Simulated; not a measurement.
# Run report: Ta$_{5}$SiH, single-point calculation

- system: Ta$_{5}$SiH (slab, 7 atoms in the cell)
- method: DFT, PBEsol, plane waves, PAW, no spin polarisation

The structure derives from an entry of the Crystallography Open Database. Some settings of this run were made unusual or wrong on purpose.

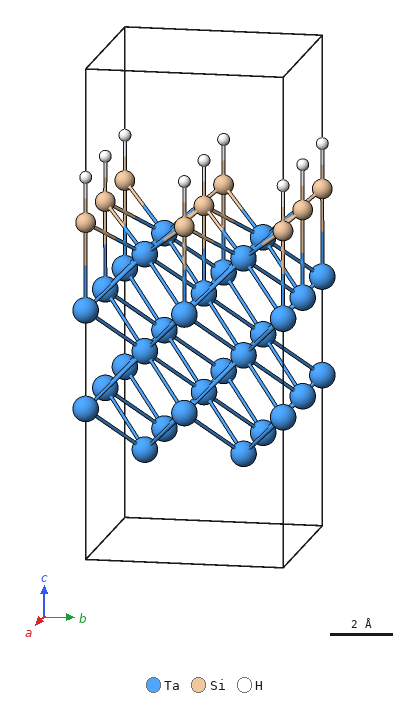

The input geometry (ball-and-stick view of the 2 × 2 repeat of the cell, with the vacuum cut short, seen slightly off an axis). An atom can appear more than once, as a periodic image.

Input
```yaml
crystal:
  lattice:
    - [3.2805195245, 0.0, 0.0]
    - [0.0, 3.2805195245, 0.0]
    - [0.0, 0.0, 26.9910390491]
  atoms:
    - { symbol: Ta, position: [0.5, 0.5, 0.3149193325] }
    - { symbol: Ta, position: [0.0, 0.0, 0.375689863] }
    - { symbol: Ta, position: [0.4999774071, 0.499585464, 0.4366358547] }
    - { symbol: Ta, position: [-4.40872e-05, -0.0004669197, 0.4975522476] }
    - { symbol: Ta, position: [0.4999527062, 0.4991655583, 0.5565148713] }
    - { symbol: Si, position: [1.962e-06, 0.9990096931, 0.6059495475] }
    - { symbol: H, position: [-0.0002248399, 0.9999054268, 0.6619086774] }
basis:
  ecutwfc: 420
kpoints:
  mp_grid: { grid: [9, 9, 1] }
hamiltonian:
  xc: pbesol
scf:
  occupations: { method: methfessel_paxton, width: 1.0 }
  max_iter: 80
output:
  forces: true
  eigenvalues: true
efield:
  axis: 3
  dipole_correction: true
  ramp_width: 0.04
```

Machine: 2 threads of AMD EPYC (Zen 5), 32 GiB of memory available, shared host.

Launch command:
```bash
dft run input.yaml --threads 2 --pin off --max-ram 5120MiB --backend cpu --events-out ev --progress --plain --runs-dir out
```

Log
```
band count auto-derived: 52 (N_el = 70.0; filled up to band 35; 42 by the electrons, moments and atoms)
Engine: dft, x86_64-unknown-linux-gnu
Pseudopotentials: kind: paw
Pseudopotential: Ta, paw, valence charge 13, recommended cutoff 420 eV (normal), Ta.paw
Pseudopotential: Si, paw, valence charge 4, recommended cutoff 420 eV (normal), Si.paw
Pseudopotential: H, paw, valence charge 1, recommended cutoff 420 eV (normal), H.paw
Functional definition: PBEsol
  exchange = pbesol_x
  correlation = pbesol_c
Crystal: 7 atoms, lattice volume = 290.472 Å³
Basis set: ecut = 420 eV, 5731 PW (Γ), exchange–correlation on 48×48×384 points (8 copies of the dense FFT grid, shifted against one another)
Bands: 52, of which v1, the nominal top of the filled ones, is band 35 counted from 1 (34 counted from 0)
Symmetry: 1 space group operations
Space group: P1 (ITA 1), of the structure as read, at distance tolerance 6.6e-5 Å
k-points: 41 of 81 (time reversal used)
Non-local potential: Ta, projectors of the file, l = 0: 3, l = 1: 2, l = 2: 2, l = 3: 1
Non-local potential: Si, projectors of the file, l = 0: 2, l = 1: 2, l = 2: 2
Non-local potential: H, projectors of the file, l = 0: 2, l = 1: 1
PAW form: soft (Blöchl's): semilocal exchange-correlation on the pseudo side does not see the compensation charge
PAW frozen core: Ta, regenerated for the run's functional, and the local potential with it (the file was generated under x = pbe(κ = 0.804, μ = 0.2195149727645171), c = pbe(β = 0.06672455060314922))
PAW frozen core: Si, regenerated for the run's functional, and the local potential with it (the file was generated under x = pbe(κ = 0.804, μ = 0.2195149727645171), c = pbe(β = 0.06672455060314922))
PAW one-centre angular grid: Ta, 590 points (default); XC on 64 Gauss nodes
PAW one-centre angular grid: Si, 110 points (default); XC on 64 Gauss nodes
PAW one-centre angular grid: H, 110 points (default); XC on 64 Gauss nodes
Initial density: superposition of atomic densities (neutral atoms: chi_scale 0, normalization atom), corrected by the library's trained network
Initial wavefunctions: pseudopotential atomic-orbital guess
Functional: x = pbesol(κ = 0.804, μ = 0.12345679012345678), c = pbesol(β = 0.046)
SCF iter   1: F=—  HF=-49667.527073 eV  |F-HF|=—  |Δ(HF+E_count)|=         —  Δρ=6.37e-3  dr2=2.21e0  ethr=1.77e-3  p=-0.094 e·Å  D=-5.86e-2 V/Å  ΔV_dip=1.58 eV  dr2_dipole=4.27e-1  V_vac-E_F(+/−)=5.75/4.17 eV  ⟨swp⟩=6.8  Hψ=9814  notcnv=0
efield: sawtooth ramp at fractional position 0.9684 (placed from the atoms, in the widest stretch of the axis that holds none; the zero of the levels goes with the place), width 0.0400; the density the first Hamiltonian is built on has a dipole p = -0.094 e·Å; the dipole correction subtracts the counter field D = -5.86e-2 V/Å, which shifts the + side's vacuum level by +1.58 eV against the − side's; the planar-averaged density in the ramp window peaks in size at 2.5e-5 e/Å³
preconditioner: auto → LDOS  [metal: Δε(μ)=0.016 eV  Ē_g=5.954 eV  σ=1.000 eV  W_gap=0.01  n_scr=54 (ndim 8)  ℏωp=11.9 eV  f_vac=0.555  D(μ)=6.06/eV (n_scr^D=28)  β→1.0]
SCF iter   2: F=—  HF=-49667.456266 eV  |F-HF|=—  |Δ(HF+E_count)|=   7.08e-2  S|Δr|=    0.00e0  Δρ=2.01e-3  dr2=5.31e-2  ethr=1.77e-3  p=-0.073 e·Å  D=-4.53e-2 V/Å  ΔV_dip=1.22 eV  dr2_dipole=7.00e-6  V_vac-E_F(+/−)=5.21/3.98 eV  ⟨swp⟩=1.0  Hψ=2460  notcnv=0
SCF iter   3: F=—  HF=-49667.453501 eV  |F-HF|=—  |Δ(HF+E_count)|=   2.76e-3  S|Δr|=    0.00e0  Δρ=6.24e-4  dr2=5.85e-3  ethr=7.59e-5  p=-0.070 e·Å  D=-4.33e-2 V/Å  ΔV_dip=1.17 eV  dr2_dipole=6.95e-5  V_vac-E_F(+/−)=5.17/4.00 eV  ⟨swp⟩=2.0  Hψ=2690  notcnv=0
SCF iter   4: F=—  HF=-49667.453137 eV  |F-HF|=—  |Δ(HF+E_count)|=   3.64e-4  S|Δr|=    0.00e0  Δρ=1.31e-4  dr2=1.55e-4  ethr=8.36e-6  p=-0.070 e·Å  D=-4.38e-2 V/Å  ΔV_dip=1.18 eV  dr2_dipole=6.03e-5  V_vac-E_F(+/−)=5.16/3.98 eV  ⟨swp⟩=2.1  Hψ=2847  notcnv=0
SCF iter   5: F=—  HF=-49667.453155 eV  |F-HF|=—  |Δ(HF+E_count)|=   1.78e-5  S|Δr|=    0.00e0  Δρ=4.03e-5  dr2=9.64e-6  ethr=2.22e-7  p=-0.070 e·Å  D=-4.37e-2 V/Å  ΔV_dip=1.18 eV  dr2_dipole=9.02e-7  V_vac-E_F(+/−)=5.16/3.98 eV  ⟨swp⟩=2.2  Hψ=3187  notcnv=0
SCF iter   6: F=—  HF=-49667.453356 eV  |F-HF|=—  |Δ(HF+E_count)|=   2.01e-4  S|Δr|=    0.00e0  Δρ=1.20e-5  dr2=1.02e-6  ethr=1.38e-8  p=-0.070 e·Å  D=-4.37e-2 V/Å  ΔV_dip=1.18 eV  dr2_dipole=2.11e-7  V_vac-E_F(+/−)=5.16/3.98 eV  ⟨swp⟩=2.4  Hψ=3335  notcnv=0
SCF iter   7: F=-49667.453356 eV  HF=-49667.453356 eV  |F-HF|=6.86e-8  |Δ(HF+E_count)|=   2.23e-7  S|Δr|=    0.00e0  Δρ=3.52e-6  dr2=8.60e-8  ethr=1.43e-10  p=-0.070 e·Å  D=-4.37e-2 V/Å  ΔV_dip=1.18 eV  dr2_dipole=5.91e-9  V_vac-E_F(+/−)=5.16/3.98 eV  ⟨swp⟩=12.1  Hψ=12521  notcnv=0
SCF 1 converged in 7 iterations: F = -49667.453356 eV  dr2 = 8.60e-8
  greatest PAW one-centre occupation: 1.000 electrons in one spin orbital (limit 2), on the Ta atom at site 3 (counted from 0), in its partial waves of l = 0
SCF converged after 7 iterations
Stability not checked: this state was not tested for a lower state beside it, because cold or Methfessel-Paxton smearing, or corrected tetrahedra, fill the levels in a way that the test cannot read (fill_not_monotonic; see scf.lower_state_search)
Free energy (F): -49667.453356 eV
Harris-Foulkes:  -49667.453356 eV  (|F-HF|=6.86e-8)
Internal energy: -49667.454771 eV  (E = F + TS)
E sigma→0 (E₀):  -49667.453710 eV
Entropy (-TS):   0.001415 eV (0.202 meV/atom)
Fermi energy:    3.447818 eV
Step filling:    the computed levels leave a gap of 0.0025 eV = 0.0 smearing widths at the electron count; against every level under it full and every level over it empty, smearing changes F+E_penalty+E_count by +34.541 meV and its σ→0 estimate by +34.187 meV
Dipole field:    D = -0.043650 V/Å  (p = -0.070070 e·Å, saw-weighted, corrected)
Work function:   Φ+ = 5.1572 eV   Φ− = 3.9791 eV
Levels:          The Fermi level and band energies are counted from a zero that moves with the ramp; work functions are not
--- Per-component energies (eV) ---
  E_band       = -1523.640928
  E_kinetic    = 1880.640835
  E_local      = -85543.688960  (includes V_loc(G=0)·N_el)
  E_nonlocal   = 114.703519
  E_hartree    = 41839.784186
  E_xc         = -1145.219514
  E_vxc        = -1073.137688  (∫ρ·V_xc dr)
  E_paw        = -41861.871358  (= ΣΔE_a)
  E_vpaw       = -578.529970  (= ΣTr[D̂ρ^β])
  E_aug_tail   = -0.000462  (compensation charges beyond the density's cutoff)
  E_efield     = 0.001529  (sawtooth field / dipole correction)
  E_vefield    = -3.232435  (∫n·V_field dr)
  E_ewald      = 35047.095661
  E_core_change = 1.099793  (= ΣΔE_core)
  E_smearing   = 0.001415  (= −TS)
  E_closure    = 0.000000  (closes the sum)
  Σ components = -49667.453356   (vs F -49667.453356, Δ=0.00e0)
--- Forces (eV/Å), atoms counted from 1 ---
  atom   1  Ta     0.00008037     0.00098592     1.30460165
  atom   2  Ta    -0.00037544    -0.00719384    -1.21223018
  atom   3  Ta     0.00005268     0.00660126    -0.09759708
  atom   4  Ta     0.00009837    -0.00465771     0.00985200
  atom   5  Ta     0.00027675     0.00477369     0.10746220
  atom   6  Si    -0.00065012     0.00154780    -0.10734606
  atom   7  H      0.00051740    -0.00205765    -0.00477201
  max |Σ_I F_I| component: 2.95e-5 eV/Å
--- Band table (eV; the first three rows and the last of 41) ---
  k-point 0: bands = ["-64.6121", "-63.6854", "-63.6491", "-63.5359", "-63.4222", "-31.2098", "-30.9998", "-30.9998", "-30.4545", "-30.3788", "-30.3669", "-30.3669", "-30.1935", "-30.1935", "-30.0953", "-29.8873", "-29.8873", "-29.7370", "-29.6193", "-29.6193", "-6.2943", "-3.8811", "-2.4283", "-1.2793", "-0.3083", "-0.2130", "0.0835", "0.5396", "2.1050", "3.0760", "3.4057", "3.9200", "3.9200", "3.9801", "3.9802", "4.1911", "4.2882", "4.3486", "4.3486", "5.0056", "5.4948", "5.4948", "6.2979", "6.3736", "7.1960", "7.4614", "7.4614", "7.6501", "8.0357", "8.1181", "8.1402", "8.4447"]
  k-point 1: bands = ["-64.6108", "-63.6818", "-63.6458", "-63.5361", "-63.4254", "-31.2138", "-31.0322", "-30.9919", "-30.4727", "-30.4630", "-30.3456", "-30.3130", "-30.2643", "-30.1852", "-30.0315", "-29.9245", "-29.8949", "-29.7072", "-29.6394", "-29.6377", "-6.1170", "-3.6426", "-2.2735", "-1.1570", "-0.1532", "-0.0666", "0.1722", "0.6803", "2.0309", "2.9686", "3.3351", "3.4061", "3.4897", "3.6287", "3.8154", "4.0382", "4.2291", "4.3379", "5.0213", "5.0960", "5.4282", "5.5494", "6.5159", "6.6620", "6.7350", "7.1805", "7.3029", "7.5053", "7.9911", "8.2567", "8.5797", "8.6586"]
  k-point 2: bands = ["-64.6076", "-63.6726", "-63.6366", "-63.5366", "-63.4343", "-31.2265", "-31.1093", "-30.9717", "-30.5597", "-30.5469", "-30.3304", "-30.2992", "-30.2850", "-30.1615", "-29.9981", "-29.9431", "-29.9166", "-29.6971", "-29.6882", "-29.6528", "-5.6269", "-2.9731", "-1.8781", "-0.9022", "-0.0166", "0.1886", "0.3927", "1.0375", "2.0655", "2.7704", "2.7952", "2.9910", "2.9930", "3.2320", "3.5240", "3.7015", "4.0113", "4.6153", "5.1470", "5.2729", "5.3698", "5.8458", "6.1781", "6.3141", "6.7046", "7.5401", "7.5424", "7.6021", "7.8087", "8.0559", "8.7481", "9.0584"]
  k-point 40: bands = ["-64.6007", "-63.6549", "-63.6141", "-63.5354", "-63.4547", "-31.2506", "-31.2365", "-30.9681", "-30.6902", "-30.6536", "-30.4650", "-30.3668", "-30.1598", "-30.0993", "-30.0362", "-29.9963", "-29.8833", "-29.8249", "-29.6928", "-29.6665", "-4.2596", "-1.3304", "-0.8191", "-0.6463", "-0.2420", "0.0940", "0.3848", "1.8037", "1.8798", "1.9738", "2.3359", "2.4885", "2.6107", "3.2021", "3.5635", "3.6145", "3.7728", "4.1881", "4.8329", "5.2848", "5.5972", "6.4214", "6.6499", "7.0205", "7.6373", "7.8065", "8.0926", "8.1785", "8.4030", "8.7148", "8.8385", "9.3335"]
```

Outcome

| quantity | value |
| --- | --- |
| outcome | converged |
| electrons treated | 70 |
| free energy | −49667.4534 eV |
| Fermi energy | 3.448 eV |
| gap on the k-point mesh | none (metallic) |
| largest force (length of the vector) | 1.305 eV/Å |
| wall time | 7 s (CPU time 14 s) |
| peak memory | 0.83 GiB |

Diagnosis

The input was spoiled on purpose: a smearing of electronvolts (`scf.occupations`). So wide a smearing fills empty bands and washes out gaps and moments. The run converged all the same; its numbers are those of the faulty input and shouldn't be used.
